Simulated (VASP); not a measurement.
# LiNbO3: structure and properties in VASP, part 4 of 5

How well does LDA reproduce what experiment finds for LiNbO3? The cell is relaxed first, and properties follow on it. The start is a cell from a database of measured crystal structures.

VASP 6.6.1, plane waves and PAW; the level of theory is named at each step.

So far, least gap on mesh and path (eV): step 5 (bands along the symmetry lines (LDA)) 3.45. The relaxed cell has a = 5.064, c = 13.675 Å (conventional setting).

## (7) Optical spectrum (LDA)

Level of this step: LDA; plane waves and PAW (Li_sv, Nb_sv, O) (VASP).

LOPTICS sums transitions from filled to empty bands. NBANDS is raised for it.

Contents of INCAR:

```
SYSTEM = LiNbO3
PREC = Accurate
ENCUT = 650
EDIFF = 1E-06
NELM = 100
ISMEAR = 0
SIGMA = 0.05
LREAL = .FALSE.
ALGO = Normal
GGA = CA
NBANDS = 114
LASPH = .TRUE.
LORBIT = 11
LWAVE = .FALSE.
LCHARG = .FALSE.
KPAR = 8
LOPTICS = .TRUE.
NEDOS = 1500
CSHIFT = 0.1
```

Contents of POSCAR:

```
LiNbO3
1.0
    2.5318544503      1.4617668484      4.5584486399
   -2.5318544503      1.4617668484      4.5584486399
    0.0000000000     -2.9235336969      4.5584486399
Li Nb O
2 2 6
Direct
    0.2817193126      0.2817193126      0.2817193126
    0.7817193126      0.7817193126      0.7817193126
    0.9982165085      0.9982165085      0.9982165085
    0.4982165085      0.4982165085      0.4982165085
    0.1062264688      0.3673936902      0.7182590200
    0.7182590200      0.1062264688      0.3673936902
    0.3673936902      0.7182590200      0.1062264688
    0.2182590200      0.8673936902      0.6062264688
    0.8673936902      0.6062264688      0.2182590200
    0.6062264688      0.2182590200      0.8673936902
```

Contents of KPOINTS:

```
Automatic mesh
0
Gamma
8 8 8
0 0 0
```

The projector-augmented-wave data sets are Li_sv, Nb_sv and O (LDA family, release 64).

Launch:

```console
mpirun -np 8 vasp_std
```

The log of the run:

```text
[... set-up lines as in an earlier step ...]
 entering main loop
       N       E                     dE             d eps       ncg     rms          rms(c)
DAV:   1     0.745669823690E+03    0.74567E+03   -0.32396E+04 14820   0.746E+02
DAV:   2    -0.447647534904E+02   -0.79043E+03   -0.72595E+03 14874   0.262E+02
DAV:   3    -0.984463838124E+02   -0.53682E+02   -0.51907E+02 19720   0.711E+01
DAV:   4    -0.105354880862E+03   -0.69085E+01   -0.66452E+01 29104   0.174E+01
DAV:   5    -0.105433143843E+03   -0.78263E-01   -0.78213E-01 18816   0.242E+00    0.272E+01
DAV:   6    -0.882558430559E+02    0.17177E+02   -0.93754E+00 24736   0.215E+01    0.941E+00
DAV:   7    -0.877850592293E+02    0.47078E+00   -0.25579E+00 20672   0.585E+00    0.560E+00
DAV:   8    -0.878488164250E+02   -0.63757E-01   -0.70754E-01 23960   0.412E+00    0.403E+00
DAV:   9    -0.876475413083E+02    0.20128E+00   -0.12385E-01 22432   0.218E+00    0.925E-01
DAV:  10    -0.876375029493E+02    0.10038E-01   -0.19655E-02 23432   0.545E-01    0.405E-01
DAV:  11    -0.876341473973E+02    0.33556E-02   -0.22302E-03 26576   0.277E-01    0.595E-02
DAV:  12    -0.876341870479E+02   -0.39651E-04   -0.52608E-04 20808   0.952E-02    0.419E-02
DAV:  13    -0.876341657899E+02    0.21258E-04   -0.36705E-05 22840   0.296E-02    0.549E-03
DAV:  14    -0.876341667556E+02   -0.96576E-06   -0.53992E-06 18376   0.773E-03
   1 F= -.87634167E+02 E0= -.87634167E+02  d E =-.249339E-14
 optical routines
 imaginary and real dielectric function
 recalculating local potential from charge density
 direction            1
 direction            2
 direction            3
```

It took 3.6 min on 8 MPI ranks of Intel Xeon Platinum 8259CL at 2.50GHz (Skylake/Cascade Lake), shared host; peak memory 11 GiB; 26 min of CPU time.

Parts of OUTCAR (step 7):

```text
   k-points           NKPTS =     65   k-points in BZ     NKDIM =     65   number of bands    NBANDS=    114

   NELECT =      68.0000    total number of electrons

 E-fermi :   3.9941

 k-point     1 :       0.0000    0.0000    0.0000
  band No.  band energies     occupation
    ...
     30       3.1157      2.00000
     31       3.1273      2.00000
     32       3.2407      2.00000
     33       3.7225      2.00000
     34       3.7225      2.00000
     35       7.2065      0.00000
     36       7.2065      0.00000
     37       7.6316      0.00000
     38       8.9091      0.00000
     39       8.9091      0.00000
    ...

  Total       -0.0403357     -0.0403357     -0.0352345      0.0000000      0.0000000      0.0000000
  in kB       -0.6384323     -0.6384323     -0.5576903      0.0000000      0.0000000      0.0000000
  external PRESSURE =      -0.6115183 kB  Pullay stress =       0.0000000 kB

 POSITION                                       TOTAL-FORCE (eV/Angst)
 -----------------------------------------------------------------------------------
      0.00000     -0.00000      3.85261         0.000000     -0.000000      0.009348
      0.00000     -0.00000     10.69028         0.000000     -0.000000      0.009348
      0.00000     -0.00000     13.65096         0.000000     -0.000000      0.003292
      0.00000     -0.00000      6.81328         0.000000     -0.000000      0.003292
     -0.66124     -1.40753      5.43312         0.000135      0.000843     -0.004213
      1.54958      0.13112      5.43312        -0.000798     -0.000305     -0.004213
     -0.88834      1.27641      5.43312         0.000663     -0.000538     -0.004213
     -1.64351     -0.18535      7.71234        -0.000663     -0.000538     -0.004213
      0.66124      1.51600      7.71234        -0.000135      0.000843     -0.004213
      0.98228     -1.33065      7.71234         0.000798     -0.000305     -0.004213
 -----------------------------------------------------------------------------------
    total drift:                                0.000000      0.000000      0.000380

  FREE ENERGIE OF THE ION-ELECTRON SYSTEM (eV)
  ---------------------------------------------------
  free  energy   TOTEN  =       -87.6341667556 eV

  energy  without entropy=      -87.6341667556  energy(sigma->0) =      -87.63416676

 plasma frequency squared (from intraband transitions) (eV^2)
  --------------------------------------------------------------------------------------
       0.000       0.000       0.000
      -0.000       0.000      -0.000
       0.000      -0.000       0.000

[... 8 parts as in an earlier step ...]

[... 8 further parts left out ...]
```

These are independent-particle spectra without excitons or local fields, and fine structure depends on the mesh and on CSHIFT.

This step gave:

- bands: 114
- Fermi energy: 3.994 eV
- pressure: -0.06115 GPa
- gap on the k-mesh: 3.461 eV
- least direct gap on the k-mesh: 3.484 eV

The imaginary dielectric function has structure finer than the step of the table below, so its rows give means over 1 eV, whole bins alone (the curve runs from 0 to 25.0 eV). Peaks (eV: height): xx 5.1: 10.8, 8.8: 6.15; zz 4.2: 9.93, 5.3: 9.04, 8.6: 5.70.

Imaginary dielectric function against photon energy; means over each step:

| photon energy (eV) | xx | zz |
| --- | --- | --- |
| 1 | 0.0336 | 0.0309 |
| 2 | 0.0933 | 0.0856 |
| 3 | 0.377 | 0.323 |
| 4 | 6.08 | 6.07 |
| 5 | 9.73 | 8.25 |
| 6 | 5.83 | 5.26 |
| 7 | 2.23 | 2.02 |
| 8 | 2.90 | 2.88 |
| 9 | 5.49 | 5.16 |
| 10 | 3.66 | 3.76 |
| 11 | 3.12 | 2.62 |
| 12 | 2.45 | 2.19 |
| 13 | 2.09 | 1.99 |
| 14 | 1.90 | 1.93 |
| 15 | 1.66 | 1.52 |
| 16 | 1.47 | 1.32 |
| 17 | 1.52 | 1.78 |
| 18 | 1.48 | 1.65 |
| 19 | 1.49 | 1.66 |
| 20 | 1.70 | 1.79 |
| 21 | 1.32 | 1.53 |
| 22 | 0.953 | 0.956 |
| 23 | 0.807 | 0.647 |
| 24 | 0.708 | 0.594 |

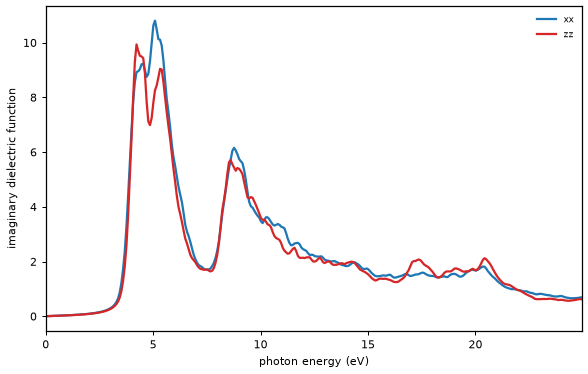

Imaginary dielectric function against photon energy.

Real dielectric function against photon energy:

| photon energy (eV) | xx | zz |
| --- | --- | --- |
| 0 | 6.17 | 5.84 |
| 1 | 6.33 | 5.98 |
| 2 | 6.90 | 6.51 |
| 3 | 8.50 | 7.97 |
| 4 | 12.2 | 12.5 |
| 5 | 5.38 | 4.97 |
| 6 | -0.661 | -0.626 |
| 7 | 0.909 | 1.36 |
| 8 | 4.17 | 4.43 |
| 9 | 1.31 | 1.56 |
| 10 | 0.402 | 0.209 |
| 11 | 0.145 | 0.0335 |
| 12 | 0.114 | 0.484 |
| 13 | 0.249 | 0.581 |
| 14 | 0.421 | 0.640 |
| 15 | 0.268 | 0.387 |
| 16 | 0.511 | 0.756 |
| 17 | 0.614 | 1.26 |
| 18 | 0.537 | 0.424 |
| 19 | 0.572 | 0.689 |
| 20 | 0.432 | 0.515 |
| 21 | -0.120 | -0.302 |
| 22 | 0.101 | -0.104 |
| 23 | 0.225 | 0.178 |
| 24 | 0.288 | 0.343 |

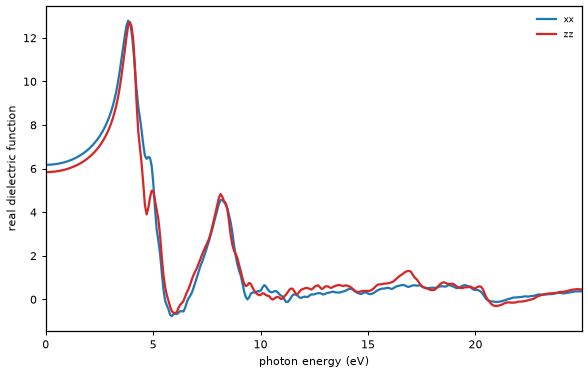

Real dielectric function, plotted against photon energy.

The mean of ε2 over directions passes 5 % of its top at 3.36 eV, against a least direct gap of 3.48 eV on this mesh; what lies under the gap is the tail of the broadening by CSHIFT.

## (8) Band structure (LDA + SOC)

This step: LDA, spin-orbit coupling; plane waves and PAW (Li_sv, Nb_sv, O) (VASP 6.6.1).

Levels along the symmetry lines show where the bands peak and cross; KPOINTS_OPT computes them in the converged potential. Spin-orbit coupling needs spinors and the noncollinear program, where each band holds one electron.

Contents of INCAR:

```
SYSTEM = LiNbO3
PREC = Accurate
ENCUT = 650
EDIFF = 1E-06
NELM = 100
ISMEAR = 0
SIGMA = 0.05
LREAL = .FALSE.
ALGO = Normal
GGA = CA
LNONCOLLINEAR = .TRUE.
MAGMOM = 0 0 0 0 0 0 0 0 0 0 0 0 0 0 0 0 0 0 0 0 0 0 0 0 0 0 0 0 0 0
NBANDS = 88
GGA_COMPAT = .FALSE.
LASPH = .TRUE.
LSORBIT = .TRUE.
LMAXMIX = 4
LORBIT = 11
LWAVE = .FALSE.
LCHARG = .FALSE.
KPAR = 8
```

POSCAR is that of step 7.

Contents of KPOINTS:

```
Automatic mesh
0
Gamma
5 5 5
0 0 0
```

Contents of KPOINTS_OPT:

```
Line mode
12
Line-mode
Reciprocal
  0.00000000   0.00000000   0.00000000 GAMMA
  0.50000000   0.00000000   0.00000000 L

  0.50000000   0.00000000   0.00000000 L
  0.50000000   0.23522035  -0.23522035 B1

  0.76477965   0.50000000   0.23522035 B
  0.50000000   0.50000000   0.50000000 Z

  0.50000000   0.50000000   0.50000000 Z
  0.00000000   0.00000000   0.00000000 GAMMA

  0.00000000   0.00000000   0.00000000 GAMMA
  0.36761018   0.00000000  -0.36761018 X

  0.63238982   0.36761018   0.00000000 Q
  0.50000000   0.50000000   0.00000000 F

  0.50000000   0.50000000   0.00000000 F
  0.63238982   0.63238982   0.23522035 P1

  0.63238982   0.63238982   0.23522035 P1
  0.50000000   0.50000000   0.50000000 Z

  0.50000000   0.00000000   0.00000000 L
  0.76477965   0.36761018   0.36761018 P
```

Launch:

```console
mpirun -np 8 vasp_ncl
```

The log of the run:

```text
[... set-up lines as in an earlier step ...]
 entering main loop
       N       E                     dE             d eps       ncg     rms          rms(c)
DAV:   1     0.967164023559E+03    0.96716E+03   -0.39783E+04  6160   0.194E+03
DAV:   2     0.103992628357E+02   -0.95676E+03   -0.91524E+03  7144   0.673E+02
DAV:   3    -0.979193928735E+02   -0.10832E+03   -0.10688E+03 10032   0.212E+02
DAV:   4    -0.104871819430E+03   -0.69524E+01   -0.69291E+01 11352   0.473E+01
DAV:   5    -0.105582983670E+03   -0.71116E+00   -0.71053E+00 11448   0.136E+01    0.277E+01
DAV:   6    -0.879676634273E+02    0.17615E+02   -0.76705E+01  8744   0.562E+01    0.936E+00
DAV:   7    -0.878821492478E+02    0.85514E-01   -0.82456E+00 10376   0.180E+01    0.568E+00
DAV:   8    -0.878001336083E+02    0.82016E-01   -0.82118E-01 10208   0.633E+00    0.162E+00
DAV:   9    -0.878011932624E+02   -0.10597E-02   -0.81022E-02 10280   0.240E+00    0.109E+00
DAV:  10    -0.878013811435E+02   -0.18788E-03   -0.16101E-02  9680   0.100E+00    0.336E-01
DAV:  11    -0.878016916824E+02   -0.31054E-03   -0.14260E-03 11688   0.220E-01    0.440E-02
DAV:  12    -0.878016806848E+02    0.10998E-04   -0.11006E-04  9760   0.688E-02    0.212E-02
DAV:  13    -0.878016808369E+02   -0.15215E-06   -0.37626E-05  8960   0.726E-02    0.160E-02
DAV:  14    -0.878016807042E+02    0.13278E-06   -0.65784E-06 10528   0.166E-02
   1 F= -.87801681E+02 E0= -.87801681E+02  d E =-.935703E-22  mag=     0.0000     0.0000    -0.0000
 Start KPOINTS_OPT (optional k-point list driver)
k-point batch [1-35\108]
       N       E                     dE             ncg
DAV:   1     0.106061495996E+05   -0.40517E+05     6160
DAV:   2    -0.217866315683E+05   -0.32393E+05     6392
DAV:   3    -0.259857658650E+05   -0.41991E+04    10104
DAV:   4    -0.263251216370E+05   -0.33936E+03    10440
DAV:   5    -0.263606065608E+05   -0.35485E+02    11680
DAV:   6    -0.263615426533E+05   -0.93609E+00    10704
DAV:   7    -0.263615864644E+05   -0.43811E-01    11368
DAV:   8    -0.263615891164E+05   -0.26520E-02    10976
DAV:   9    -0.263615892713E+05   -0.15491E-03     9624
DAV:  10    -0.263615892825E+05   -0.11226E-04     7248
DAV:  11    -0.263615892836E+05   -0.10319E-05     5448
DAV:  12    -0.263615892839E+05   -0.29326E-06     4824
[...]
k-point batch [106-108\108]
       N       E                     dE             ncg
DAV:   1     0.606622224787E+05   -0.49051E+04      528
DAV:   2     0.578166648737E+05   -0.28456E+04      560
DAV:   3     0.574638106624E+05   -0.35285E+03      848
DAV:   4     0.574356124975E+05   -0.28198E+02      896
DAV:   5     0.574323004514E+05   -0.33120E+01      992
DAV:   6     0.574322126401E+05   -0.87811E-01      928
DAV:   7     0.574322090607E+05   -0.35794E-02      976
DAV:   8     0.574322089046E+05   -0.15612E-03      936
DAV:   9     0.574322088945E+05   -0.10146E-04      808
DAV:  10     0.574322088938E+05   -0.67439E-06      560
```

It took 18 min on 8 MPI ranks; peak memory 11 GiB; 2.1 h of CPU time.

OUTCAR, selected parts (step 8):

```text
   k-points           NKPTS =     35   k-points in BZ     NKDIM =     35   number of bands    NBANDS=     88

   NELECT =      68.0000    total number of electrons

 E-fermi :   4.0823

 k-point     1 :       0.0000    0.0000    0.0000
  band No.  band energies     occupation
    ...
     64       3.2416      1.00000
     65       3.7131      1.00000
     66       3.7131      1.00000
     67       3.7336      1.00000
     68       3.7336      1.00000
     69       7.1849      0.00000
     70       7.1849      0.00000
     71       7.2152      0.00000
     72       7.2152      0.00000
     73       7.6340      0.00000
    ...

  Total       -0.0465703     -0.0465703     -0.0384906      0.0000000      0.0000000      0.0000000
  in kB       -0.7371133     -0.7371133     -0.6092279      0.0000000      0.0000000      0.0000000
  external PRESSURE =      -0.6944848 kB  Pullay stress =       0.0000000 kB

 POSITION                                       TOTAL-FORCE (eV/Angst)
 -----------------------------------------------------------------------------------
      0.00000     -0.00000      3.85261         0.000000     -0.000000      0.009464
      0.00000     -0.00000     10.69028         0.000000     -0.000000      0.009464
      0.00000     -0.00000     13.65096         0.000000     -0.000000      0.009990
      0.00000     -0.00000      6.81328         0.000000     -0.000000      0.009990
     -0.66124     -1.40753      5.43312         0.000157     -0.001189     -0.006485
      1.54958      0.13112      5.43312         0.000951      0.000730     -0.006485
     -0.88834      1.27641      5.43312        -0.001108      0.000459     -0.006485
     -1.64351     -0.18535      7.71234         0.001108      0.000459     -0.006485
      0.66124      1.51600      7.71234        -0.000157     -0.001189     -0.006485
      0.98228     -1.33065      7.71234        -0.000951      0.000730     -0.006485
 -----------------------------------------------------------------------------------
    total drift:                               -0.000000      0.000000     -0.000293

  FREE ENERGIE OF THE ION-ELECTRON SYSTEM (eV)
  ---------------------------------------------------
  free  energy   TOTEN  =       -87.8016807042 eV

  energy  without entropy=      -87.8016807042  energy(sigma->0) =      -87.80168070

 Spin-Orbit-Coupling matrix elements
 Ion:    1  E_soc:     -0.0000000
 Ion:    2  E_soc:     -0.0000000
 Ion:    3  E_soc:     -0.1663685
 Ion:    4  E_soc:     -0.1663685
 Ion:    5  E_soc:     -0.0003118
 Ion:    6  E_soc:     -0.0003118
 Ion:    7  E_soc:     -0.0003118
 Ion:    8  E_soc:     -0.0003118
 Ion:    9  E_soc:     -0.0003118
 Ion:   10  E_soc:     -0.0003118

 magnetization (x)
# of ion       s       p       d       tot
------------------------------------------
    1        0.000   0.000   0.000   0.000
    2        0.000   0.000   0.000   0.000
    3        0.000  -0.000   0.000  -0.000
    4        0.000  -0.000   0.000  -0.000
    5       -0.000  -0.000   0.000  -0.000
    6       -0.000   0.000   0.000   0.000
    7        0.000   0.000   0.000   0.000
    8        0.000   0.000   0.000   0.000
    9       -0.000  -0.000   0.000  -0.000
   10       -0.000   0.000   0.000   0.000
--------------------------------------------------
tot         -0.000  -0.000   0.000  -0.000

 magnetization (y)
# of ion       s       p       d       tot
------------------------------------------
    1       -0.000  -0.000   0.000  -0.000
    2        0.000   0.000   0.000   0.000
    3       -0.000  -0.000   0.000   0.000
    4        0.000   0.000  -0.000  -0.000
    5        0.000   0.000   0.000   0.000
    6       -0.000  -0.000   0.000  -0.000
    7        0.000   0.000   0.000   0.000
    8       -0.000  -0.000   0.000  -0.000
    9       -0.000  -0.000   0.000  -0.000
   10        0.000   0.000   0.000   0.000
--------------------------------------------------
tot         -0.000   0.000  -0.000  -0.000

 magnetization (z)
# of ion       s       p       d       tot
------------------------------------------
    1        0.000   0.000   0.000   0.000
    2       -0.000  -0.000   0.000  -0.000
    3        0.000   0.000  -0.000  -0.000
    4       -0.000  -0.000   0.000   0.000
    5       -0.000  -0.000   0.000  -0.000
    6       -0.000  -0.000   0.000  -0.000
    7       -0.000  -0.000   0.000  -0.000
    8        0.000   0.000   0.000   0.000
    9        0.000   0.000   0.000   0.000
   10        0.000   0.000   0.000   0.000
--------------------------------------------------
tot         -0.000  -0.000  -0.000  -0.000

[... 7 parts as in an earlier step ...]

[... 9 further parts left out ...]
```

This step gave:

```
bands                             : 88
irreducible k-points              : 35
free energy (TOTEN)               : -87.8017 eV
Fermi energy                      : 4.082 eV
pressure                          : -0.06945 GPa
least gap on mesh and path        : 3.414 eV
least direct gap on mesh and path : 3.451 eV
valence top at k                  : 0.1818, 0.1818, 0.1818
conduction bottom at k            : -0.4, 0.4, 0
```

On-site spin-orbit energy by atom:

| atom | on-site spin-orbit energy (eV) |
| --- | --- |
| Li1 | 0.000 |
| Li2 | 0.000 |
| Nb3 | -0.166 |
| Nb4 | -0.166 |
| O5 | 0.000 |
| O6 | 0.000 |
| O7 | 0.000 |
| O8 | 0.000 |
| O9 | 0.000 |
| O10 | 0.000 |

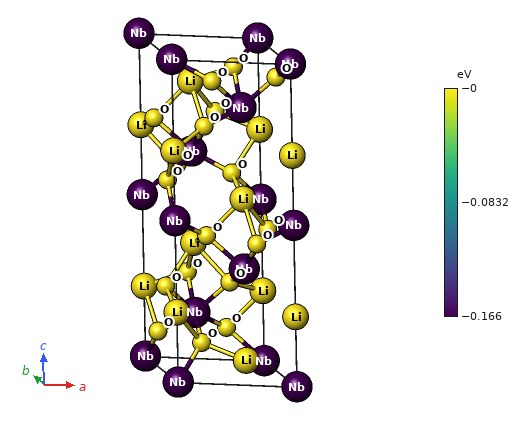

Atoms coloured by on-site spin-orbit energy. Bonds to atoms that aren't drawn are left out. Some periodic images of atoms are drawn too.

The electronic bands at the labelled points (eV, zero at the valence-band top; v1 is the highest filled band, c1 the lowest empty one):

| point | v4 | v3 | v2 | v1 | c1 | c2 | c3 | c4 |
| --- | --- | --- | --- | --- | --- | --- | --- | --- |
| Γ | -0.05 | -0.05 | -0.02 | -0.02 | 3.43 | 3.43 | 3.46 | 3.46 |
| L | -0.21 | -0.21 | -0.20 | -0.20 | 3.89 | 3.89 | 3.91 | 3.91 |
| B1 | -0.29 | -0.29 | -0.27 | -0.27 | 3.81 | 3.81 | 3.88 | 3.88 |
| jump to B | -0.29 | -0.29 | -0.27 | -0.27 | 3.81 | 3.81 | 3.88 | 3.88 |
| Z | -0.30 | -0.30 | -0.30 | -0.30 | 4.65 | 4.65 | 4.65 | 4.65 |
| Γ | -0.05 | -0.05 | -0.02 | -0.02 | 3.43 | 3.43 | 3.46 | 3.46 |
| X | -0.43 | -0.42 | -0.12 | -0.11 | 3.44 | 3.49 | 4.01 | 4.04 |
| jump to Q | -0.43 | -0.42 | -0.12 | -0.11 | 3.44 | 3.49 | 4.01 | 4.04 |
| F | -0.44 | -0.44 | -0.25 | -0.25 | 3.52 | 3.52 | 4.04 | 4.04 |
| P1 | -0.54 | -0.51 | -0.13 | -0.13 | 3.85 | 3.85 | 4.01 | 4.03 |
| Z | -0.30 | -0.30 | -0.30 | -0.30 | 4.65 | 4.65 | 4.65 | 4.65 |
| jump to L | -0.21 | -0.21 | -0.20 | -0.20 | 3.89 | 3.89 | 3.91 | 3.91 |
| P | -0.54 | -0.51 | -0.13 | -0.13 | 3.85 | 3.85 | 4.01 | 4.03 |

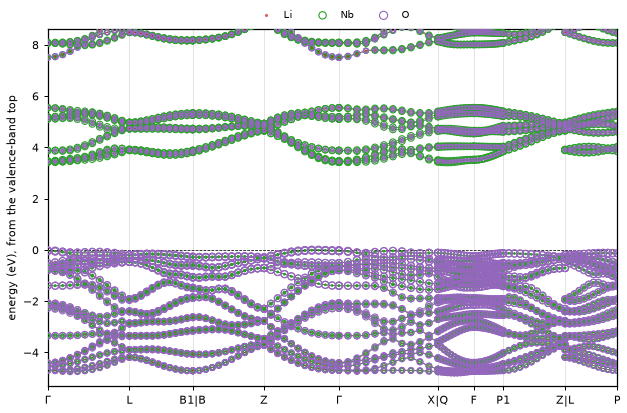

Electronic bands along the path; dots are coloured as in the legend, and their area grows with the weight.

The gap moves by -0.04 eV against LDA, which ran on another mesh.

(Continued in part 5 of 5.)

[Lines on the potential files, build, host, timing and source positions are cut from VASP's logs without a mark.]

[Logs are printed without paths, hosts, clocks, repeated set-up lines and the standing remarks that a program may print on its own settings, such as how far it seeks lower states.]

[Hosts, paths, dates, database ids (printed as entryN), source tags and the programs' standing remarks are cut or masked in the printed files.]

[A measured line is paired with the nearest computed mode of its activity, which favours agreement.]

[In band tables of VASP the shares of atoms and orbitals are scaled to a sum of 1 inside the atoms' spheres.]
